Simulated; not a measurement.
**Single-point calculation, with input and output: La2Tl3Pb3**

- system: La2Tl3Pb3 (Pmmm, 8 atoms in the cell)
- method: DFT PBEsol, scalar-relativistic, plane waves, PAW, no spin polarisation

The structure derives from a Materials Project entry. Figures and captions count atoms from 1; the log counts them from 0 in places.

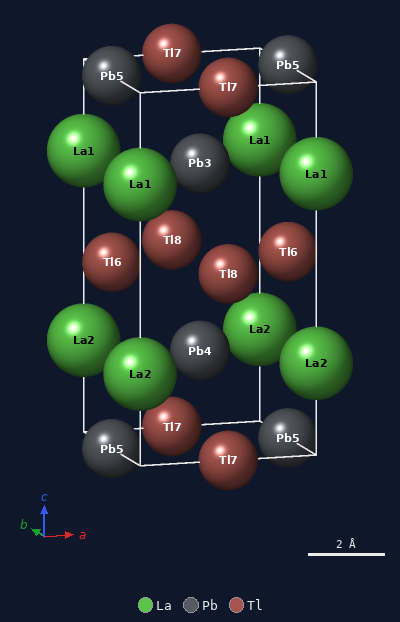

Fig. 1: The structure (spheres-only view of the cell of the calculation, seen slightly off an axis; atoms are numbered from 1 in the order of the input). An atom can appear more than once, as a periodic image.

Input file:
```yaml
crystal:
  lattice:
    - [4.86785372, 0.0, 0.0]
    - [0.0, 4.88949414, 0.0]
    - [0.0, 0.0, 10.00481403]
  atoms:
    - { symbol: La, position: [0.0, 0.0, 0.75411497] }
    - { symbol: La, position: [0.0, 0.0, 0.24588503] }
    - { symbol: Pb, position: [0.5, 0.5, 0.75084371] }
    - { symbol: Pb, position: [0.5, 0.5, 0.24915629] }
    - { symbol: Pb, position: [0.0, 0.5, 0.0] }
    - { symbol: Tl, position: [0.0, 0.5, 0.5] }
    - { symbol: Tl, position: [0.5, 0.0, 0.0] }
    - { symbol: Tl, position: [0.5, 0.0, 0.5] }
basis:
  ecutwfc: 420
kpoints:
  mp_grid: { grid: [4, 4, 2] }
hamiltonian:
  xc: pbesol
scf:
  occupations: { method: gaussian, width: 0.1 }
output:
  forces: true
  stress: true
  eigenvalues: true
```

Run on 8 threads of Arm Neoverse V1, 24 GiB of memory available, shared host.

Launch command:
```bash
dft run input.yaml --threads 8 --pin off --max-ram 14336MiB --backend cpu --events-out ev --progress --plain --runs-dir out
```

What the program printed:
```
Engine: dft, aarch64-unknown-linux-gnu
Pseudopotentials: kind: paw
Pseudopotential: La, paw, valence charge 11, recommended cutoff 420 eV (normal), La.paw
Pseudopotential: Pb, paw, valence charge 14, recommended cutoff 420 eV (normal), Pb.paw
Pseudopotential: Tl, paw, valence charge 13, recommended cutoff 420 eV (normal), Tl.paw
Functional definition: PBEsol
  exchange = pbesol_x
  correlation = pbesol_c
Crystal: 8 atoms, lattice volume = 238.128 Å³
Basis set: ecut = 420 eV, 4677 PW (Γ), exchange–correlation on 72×72×144 points (8 copies of the dense FFT grid, shifted against one another)
Bands: 62, of which v1, the nominal top of the filled ones, is band 52 counted from 1 (51 counted from 0)
Symmetry: 8 space group operations
Space group: Pmmm (ITA 47), of the structure as read, at distance tolerance 6.2e-5 Å
k-points: 18 of 32
Non-local potential: La, projectors of the file, l = 0: 3, l = 1: 2, l = 2: 2, l = 3: 3
Non-local potential: Pb, projectors of the file, l = 0: 2, l = 1: 2, l = 2: 2, l = 3: 2
Non-local potential: Tl, projectors of the file, l = 0: 2, l = 1: 2, l = 2: 2, l = 3: 1
PAW form: soft (Blöchl's): semilocal exchange-correlation on the pseudo side does not see the compensation charge
PAW frozen core: La, regenerated for the run's functional, and the local potential with it (the file was generated under x = pbe(κ = 0.804, μ = 0.2195149727645171), c = pbe(β = 0.06672455060314922))
PAW frozen core: Pb, regenerated for the run's functional, and the local potential with it (the file was generated under x = pbe(κ = 0.804, μ = 0.2195149727645171), c = pbe(β = 0.06672455060314922))
PAW frozen core: Tl, regenerated for the run's functional, and the local potential with it (the file was generated under x = pbe(κ = 0.804, μ = 0.2195149727645171), c = pbe(β = 0.06672455060314922))
PAW one-centre angular grid: La, 590 points (default); XC on 64 Gauss nodes
PAW one-centre angular grid: Pb, 590 points (default); XC on 64 Gauss nodes
PAW one-centre angular grid: Tl, 590 points (default); XC on 64 Gauss nodes
Initial density: superposition of atomic densities (neutral atoms: chi_scale 0, normalization atom), corrected by the library's trained network
Initial wavefunctions: pseudopotential atomic-orbital guess
Functional: x = pbesol(κ = 0.804, μ = 0.12345679012345678), c = pbesol(β = 0.046)
SCF iter   1: F=—  HF=-81478.029411 eV  |F-HF|=—  |Δ(HF+E_count)|=         —  Δρ=2.71e-3  dr2=3.58e-2  ethr=1.77e-3  ⟨swp⟩=6.8  Hψ=4614  notcnv=0
preconditioner: auto → Kerker (q_TF=auto, 2.373 Å⁻¹)  [metal: Δε(μ)=0.033 eV  Ē_g=12.926 eV  σ=0.100 eV  W_gap=0.19  n_scr=54 (ndim 8)  ℏωp=23.9 eV  f_vac=0.000  D(μ)=6.41/eV (n_scr^D=38)]
SCF iter   2: F=—  HF=-81478.025162 eV  |F-HF|=—  |Δ(HF+E_count)|=   4.25e-3  Δρ=1.43e-3  dr2=1.15e-2  ethr=3.48e-5  ⟨swp⟩=2.6  Hψ=2194  notcnv=0  defer=75
SCF iter   3: F=—  HF=-81478.023069 eV  |F-HF|=—  |Δ(HF+E_count)|=   2.09e-3  Δρ=3.64e-4  dr2=9.29e-4  ethr=1.12e-5  ⟨swp⟩=2.9  Hψ=1976  notcnv=0  defer=75
SCF iter   4: F=—  HF=-81478.022924 eV  |F-HF|=—  |Δ(HF+E_count)|=   1.45e-4  Δρ=9.97e-5  dr2=4.06e-5  ethr=9.02e-7  ⟨swp⟩=2.0  Hψ=1245  notcnv=0  defer=75
SCF iter   5: F=—  HF=-81478.023043 eV  |F-HF|=—  |Δ(HF+E_count)|=   1.19e-4  Δρ=2.76e-5  dr2=3.71e-6  ethr=3.94e-8  ⟨swp⟩=2.1  Hψ=1480  notcnv=0  defer=73
SCF iter   6: F=—  HF=-81478.023043 eV  |F-HF|=—  |Δ(HF+E_count)|=   2.17e-7  Δρ=6.25e-6  dr2=2.91e-7  ethr=3.60e-9  ⟨swp⟩=2.0  Hψ=1610  notcnv=0  defer=73
SCF iter   7: F=-81478.023043 eV  HF=-81478.023043 eV  |F-HF|=2.63e-8  |Δ(HF+E_count)|=   2.68e-8  Δρ=2.53e-6  dr2=3.41e-8  ethr=9.71e-11  ⟨swp⟩=13.8  Hψ=5618  notcnv=0
SCF 1 converged in 7 iterations: F = -81478.023043 eV  dr2 = 3.41e-8
  greatest PAW one-centre occupation: 0.978 electrons in one spin orbital (limit 2), on the Pb atom at site 4 (counted from 0), in its partial waves of l = 2
SCF converged after 7 iterations
Free energy (F): -81478.023043 eV
Harris-Foulkes:  -81478.023043 eV  (|F-HF|=2.63e-8)
Internal energy: -81477.991711 eV  (E = F + TS)
E sigma→0 (E₀):  -81478.007377 eV
Entropy (-TS):   -0.031332 eV (-3.916 meV/atom)
Fermi energy:    11.349294 eV
--- Per-component energies (eV) ---
  E_band       = -118.240100
  E_kinetic    = 2256.516769
  E_local      = -6323.006854  (includes V_loc(G=0)·N_el)
  E_nonlocal   = 2205.899783
  E_hartree    = 2416.093320
  E_xc         = -1618.218689
  E_vxc        = -1117.924105  (∫ρ·V_xc dr)
  E_paw        = -71485.773579  (= ΣΔE_a)
  E_vpaw       = -1971.905840  (= ΣTr[D̂ρ^β])
  E_aug_tail   = 0.000245  (compensation charges beyond the density's cutoff)
  E_ewald      = -8930.142870
  E_core_change = 0.640164  (= ΣΔE_core)
  E_smearing   = -0.031332  (= −TS)
  E_closure    = -0.000000  (closes the sum)
  Σ components = -81478.023043   (vs F -81478.023043, Δ=0.00e0)
--- Forces (eV/Å), atoms counted from 1 ---
  atom   1  La     0.00000000     0.00000000     0.02405263
  atom   2  La     0.00000000     0.00000000    -0.02405263
  atom   3  Pb     0.00000000     0.00000000    -0.17332733
  atom   4  Pb     0.00000000     0.00000000     0.17332733
  atom   5  Pb     0.00000000     0.00000000     0.00000000
  atom   6  Tl     0.00000000     0.00000000     0.00000000
  atom   7  Tl     0.00000000     0.00000000     0.00000000
  atom   8  Tl     0.00000000     0.00000000     0.00000000
  max |Σ_I F_I| component: 2.78e-17 eV/Å
--- Stress (GPa, compression-positive) ---
       -2.253240       0.000000       0.000000
        0.000000      -2.727786       0.000000
        0.000000       0.000000      -2.878286
  P = ⅓ Tr σ = -2.6198 GPa (-26.198 kbar)
--- Band table (eV; the first three rows and the last of 18) ---
  k-point 0: bands = ["-21.6673", "-21.6648", "-5.6421", "-5.6246", "-5.5587", "-5.4510", "-5.4234", "-5.3911", "-5.3892", "-5.3800", "-5.3796", "-5.3759", "-5.3756", "-5.3728", "-5.3689", "-5.3616", "-5.3600", "-5.3512", "-5.3341", "-5.2997", "-5.2564", "-5.2255", "-5.1167", "-0.3500", "-0.2412", "-0.1645", "-0.1329", "-0.1068", "-0.1042", "-0.0784", "-0.0678", "-0.0512", "-0.0344", "0.0848", "0.0864", "0.1204", "0.2041", "0.4046", "1.0036", "2.4491", "2.8958", "5.1320", "6.2921", "7.3924", "9.3932", "9.4702", "9.5028", "10.0229", "10.0763", "10.1582", "11.6226", "11.6577", "11.6837", "12.2998", "12.3951", "12.4816", "12.5199", "12.9501", "12.9506", "13.0111", "13.0233", "13.1200"]
  k-point 1: bands = ["-21.6663", "-21.6657", "-5.6399", "-5.5992", "-5.5580", "-5.4455", "-5.4314", "-5.4232", "-5.3946", "-5.3842", "-5.3815", "-5.3795", "-5.3760", "-5.3670", "-5.3664", "-5.3661", "-5.3659", "-5.3509", "-5.3363", "-5.2949", "-5.2414", "-5.2246", "-5.1132", "-0.3500", "-0.2334", "-0.1627", "-0.1067", "-0.1040", "-0.1018", "-0.0976", "-0.0865", "-0.0496", "-0.0344", "0.0829", "0.0841", "0.1198", "0.2041", "0.4046", "1.2074", "1.7576", "3.8668", "4.5735", "6.2531", "7.3103", "9.4993", "9.5353", "10.0763", "10.1029", "10.1374", "10.3552", "11.0307", "11.2399", "11.7131", "11.8445", "11.8725", "11.9058", "12.9484", "12.9524", "13.0189", "13.0252", "13.0311", "13.0371"]
  k-point 2: bands = ["-21.6656", "-21.6634", "-5.6932", "-5.6644", "-5.6439", "-5.6415", "-5.5646", "-5.5334", "-5.5186", "-5.3958", "-5.3832", "-5.3771", "-5.3630", "-5.3546", "-5.3335", "-5.3038", "-5.2718", "-5.2635", "-5.2443", "-5.2375", "-5.0987", "-5.0893", "-5.0887", "-0.2544", "-0.1693", "-0.1228", "-0.1118", "-0.0953", "-0.0846", "-0.0785", "-0.0603", "-0.0595", "-0.0545", "0.0410", "0.0582", "0.0912", "0.1510", "0.2766", "1.3869", "2.8310", "3.0629", "5.0755", "5.3617", "6.3738", "9.0184", "9.3813", "9.5082", "10.3441", "10.4113", "10.7339", "10.7546", "11.1094", "11.1623", "12.1741", "12.2107", "12.6609", "12.8070", "12.8656", "12.9218", "12.9441", "13.0107", "13.0175"]
  k-point 17: bands = ["-21.6610", "-21.6607", "-5.6561", "-5.5978", "-5.5209", "-5.4670", "-5.4530", "-5.4493", "-5.4469", "-5.4229", "-5.3908", "-5.3832", "-5.3822", "-5.3768", "-5.3732", "-5.3722", "-5.3707", "-5.3244", "-5.3129", "-5.2846", "-5.2750", "-5.2633", "-5.1256", "-0.2290", "-0.2128", "-0.2089", "-0.1678", "-0.1197", "-0.1171", "-0.0920", "-0.0358", "-0.0316", "0.0327", "0.0415", "0.0693", "0.1268", "0.1818", "0.1854", "2.8868", "2.8961", "3.2341", "5.0983", "5.3263", "5.3297", "8.4726", "8.6177", "9.0218", "9.0308", "9.3681", "9.8296", "9.8920", "9.9095", "12.6098", "12.6547", "12.6881", "12.7027", "12.9257", "12.9287", "12.9290", "12.9304", "12.9322", "12.9624"]
```

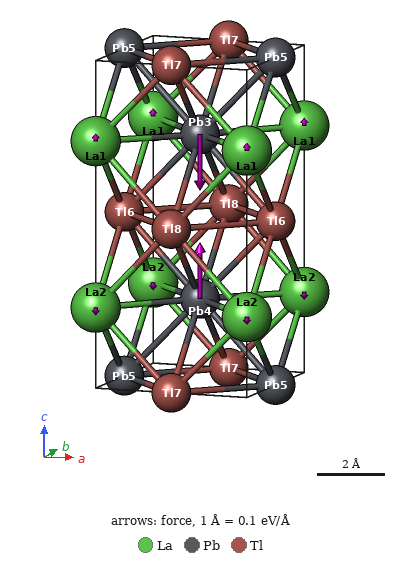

Fig. 2: Forces on the atoms as pink arrows (ball-and-stick view of the cell of the calculation, seen slightly off an axis; atoms are numbered from 1 in the order of the input). The largest act on Pb3, Pb4 (0.17 eV/Å). The geometry is not a stationary point of this energy.

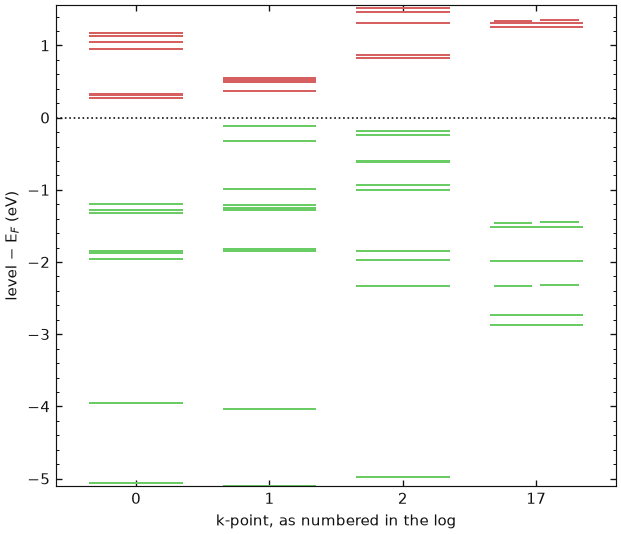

Fig. 3: Kohn–Sham levels near the Fermi level (dotted) at the few k-points that the log prints; levels within 0.02 eV of each other stand side by side. The system is metallic on the full mesh.

Results in brief:

- outcome: converged
- space group (tolerance 0.01 Å): Pmmm (47)
- electrons treated: 103
- free energy: −81478.0230 eV
- Fermi energy: 11.349 eV
- gap on the k-point mesh: none (metallic)
- pressure: −2.62 GPa
- largest force (length of the vector): 0.173 eV/Å
- wall time: 2.6 s (CPU time 19 s)
- peak memory: 1.1 GiB

Notes:

Spin–orbit coupling is left out, which matters for Pb and Tl.
